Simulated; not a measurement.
# Where V_B puts its levels in the gap of BP (F-43m), part 3 of 3

Charge states of V_B in BP (F-43m), set against the band edges. Model: a cell of 36 host atoms with 1 B taken out.

Place-levels on r2SCAN runs: charge-transition levels and formation energies with image-charge correction and potential alignment at the atomic sites; PAW set soft_1.

So far. Step 3 (Placing the levels, r2SCAN): The host's formation energy from the elements is -0.498 eV per atom; it sets how far the chemical potentials can move.

## 3. Placing the levels, r2SCAN (continued)

Limit set by the element alone; other compounds of these elements are not counted. Chemical potentials from the elements' reference states: B 0.00 eV, P -1.00 eV. Formation energies (B-rich), with the Fermi level at the valence top and at the conduction bottom (gap 1.24 eV):

```
charge  at valence top (eV)  at conduction bottom (eV)  correction included (eV)
    +1                 4.24                       5.48                     -0.10
     0                 4.34                       4.34                      0.00
    −1                 4.87                       3.63                      0.57
    −2                 6.20                       3.72                      1.60
    −3                 7.45                       3.73                      2.38
```

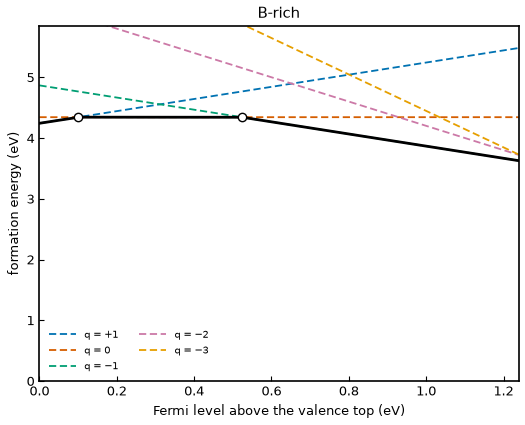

Formation energy against Fermi level; the thick line follows the lowest charge state and circles mark the transition levels.

Limit set by the element alone; other compounds of these elements are not counted. Chemical potentials from the elements' reference states: P 0.00 eV, B -1.00 eV. Formation energies (P-rich), with the Fermi level at the valence top and at the conduction bottom (gap 1.24 eV):

```
charge  at valence top (eV)  at conduction bottom (eV)  correction included (eV)
    +1                 3.25                       4.49                     -0.10
     0                 3.35                       3.35                      0.00
    −1                 3.87                       2.63                      0.57
    −2                 5.21                       2.73                      1.60
    −3                 6.45                       2.74                      2.38
```

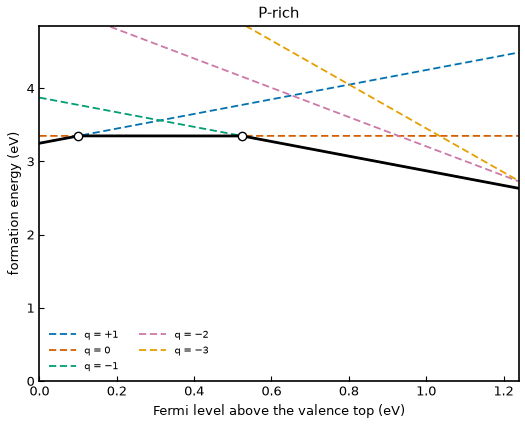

Formation energy against Fermi level; the thick line follows the lowest charge state and circles mark the transition levels.

Charge transition levels, in eV, zero at the valence-band top of the host:

```
     conduction bottom  valence top
V_B               1.24         0.00
```

```
       level  energy (eV)
V_B   (+1/0)         0.10
V_B   (0/−1)         0.52
V_B  (−1/−3)         1.29
```

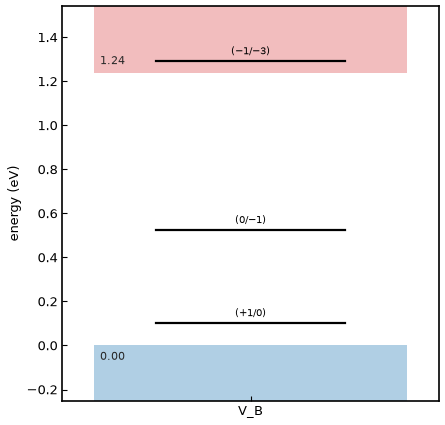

Charge transition levels. Shaded: valence and conduction bands.

## 4. The same at the relaxations' own k-points

The relaxations' own energies give the levels at their sampling, for comparison.

Input file levels.relax_mesh.yaml:

```yaml
host:
  run: host.relax.run
states: [qm3.relax.run, qm2_M1.relax.run, qm1.relax.run, q0_M1.relax.run, qp1.relax.run, q0_M3.relax.run, qm2_M3.relax.run, qm1_M2.relax.run]
chemical_potentials:
  B:
    energy: -156.554104
    dataset: <sha256 of the dataset>
```

Launch:

```bash
$ dft place-levels levels.relax_mesh.yaml -- --threads 8 --pin off --max-ram 15073MiB
```

Output:

```text
(+1/0) 0.150 eV above the valence edge, 1.093 eV under the conduction edge
(0/-1) 0.850 eV above the valence edge, 0.393 eV under the conduction edge
[...]
formation energy of charge +1: +3.577 eV with the Fermi level at the valence edge
formation energy of charge 0: +3.728 eV with the Fermi level at the valence edge
formation energy of charge -1: +4.577 eV with the Fermi level at the valence edge
formation energy of charge -2: +5.955 eV with the Fermi level at the valence edge
formation energy of charge -3: +7.198 eV with the Fermi level at the valence edge
  edges by r2scan, gap 1.243 eV; the host is sampled to repeats of 8.49 Å
[... the lines on each state left out ...]
```

It took 0.14 s on 8 threads of Intel Xeon 6975P-C (Granite Rapids), shared host.

Levels between neighbouring charges, in eV above the valence top:

```
                        gap (eV)  (+1/0)  (0/−1)  (−1/−2)  (−2/−3)
one point at (¼, ¼, ¼)      1.24    0.15    0.85     1.38     1.24
  a 2×2×2 shifted mesh      1.24    0.10    0.52     1.33     1.25
```

Going from one point at (¼, ¼, ¼) to a 2×2×2 shifted mesh moves the levels that carry no band-filling term by up to 0.33 eV and formation energies against the elements by up to 0.67 eV; band-filling terms, which differ between samplings, are in these energies.

## 5. Results

| Item | Value |
| --- | --- |
| gap of the host | 1.24 eV (r2SCAN) |
| level (plus 1/0) | 0.10 eV above the valence top |
| level (0/minus 1) | 0.52 eV above the valence top |
| level (minus 1/minus 2) | 1.33 eV above the valence top, past the conduction bottom, not a change between lowest states |
| level (minus 2/minus 3) | 1.25 eV above the valence top, past the conduction bottom, not a change between lowest states (2.00 eV above the valence top without the band-filling term) |
| lowest of the charges placed, just above the valence top (0.02 eV) | +1 |
| lowest of the charges placed, just below the conduction bottom (0.02 eV) | −1 |
| lowest formation energy at mid-gap of the charges run, B-rich | 4.25 eV |
| lowest formation energy at mid-gap of the charges run, P-rich | 3.25 eV |
| standing of these levels | doubtful, see below |

Of the charges placed (−3, −2, −1, 0 and +1), the lowest changes at 0.10 eV (+1/0) and 0.52 eV (0/−1) above the valence top, in a gap of 1.24 eV. A neutral run at a charged structure lies 0.06 eV below the neutral state placed. Unless it holds a band carrier, charge 0 isn't at its lowest here, and with that energy the steps would read (+1/0) 0.04 eV and (0/−1) 0.58 eV, which can change which charges are lowest. (+1/0) and (0/−1) lie nearer to a band edge than the share of the finite-size correction in them (0.10 and 0.57 eV), and that correction holds for a localised charge alone. (+1/0) and (−1/−2) lie 0.10 and 0.09 eV from a band edge, less than the doubt on such levels. Charges above +1 were not placed, so these runs say nothing of levels that involve them. States placed: +1 at 0 μB; 0 at 1 μB and 3 μB; −1 at 2 μB and 0 μB; −2 at 1 μB and 3 μB; −3 at 0 μB. Other spin states or structures, where not listed, weren't placed. The program finds carriers beyond a band edge of the host and adds a band-filling term at charge −3 (-0.76 eV); steps to such a charge show no bound level, and a defect level inside a band would be read the same way. Corrections reach 3.1 eV, so the cell is small for these charges and their levels are rough. Going from one point at (¼, ¼, ¼) to a 2×2×2 shifted mesh moves the levels that carry no band-filling term by up to 0.33 eV and formation energies against the elements by up to 0.67 eV; band-filling terms, which differ between samplings, are in these energies. The program doubts the alignment of potentials for at least one state, a sign that the cell is small. Limits: the images are only 6.4 Å apart; r2SCAN makes the gap too small and tends to spread out bound carriers; force components of up to 0.68 eV/Å remain in a run at the final settings.

[Logs are printed without paths, hosts, clocks, repeated set-up lines and the standing remarks that a program may print on its own settings, such as how far it seeks lower states.]

[Hosts, paths, dates, database ids (printed as entryN), source tags and the programs' standing remarks are cut or masked in the printed files.]

[Where a table of states has a column of steps, it counts the stored structures, which are thinned; the runs took as many ionic steps or more.]

[A defect's name tells the site on which it was built; relaxed atoms can leave that site.]

[For some hosts the program warned that the k-mesh of the response run may be too coarse for force constants and the static dielectric constant; such warnings are not shown here.]
